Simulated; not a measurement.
# Al: zone-centre modes as displacements

Al, orthorhombic, space group Cmcm (No. 63); a = 2.860 Å, b = 4.883 Å and c = 4.665 Å. The arrows show how the atoms move in three of the vibrations at the zone centre; half a period later all arrows turn round. Modes computed with PBEsol by linear response (a plane-wave cutoff of 544 eV and 16 × 16 × 8 k-points), at the computed lattice constants.

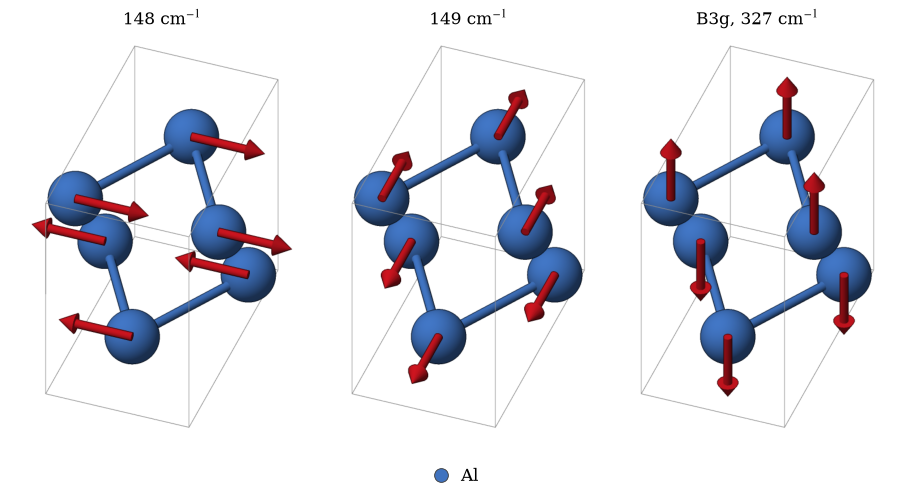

The mode at 148 cm⁻¹. The mode at 149 cm⁻¹. The B3g mode at 327 cm⁻¹.

Al normally takes another structure (Fm3̄m).

The underlying crystal structure is not the ambient form of Al, or its cell was measured under non-ambient conditions.

Run time: 5.8 s on 4 threads of Arm Neoverse V2, shared host (DFPT phonons, PBEsol, Al, 2 atoms, k-mesh 16×16×8, cutoff 544.2 eV).
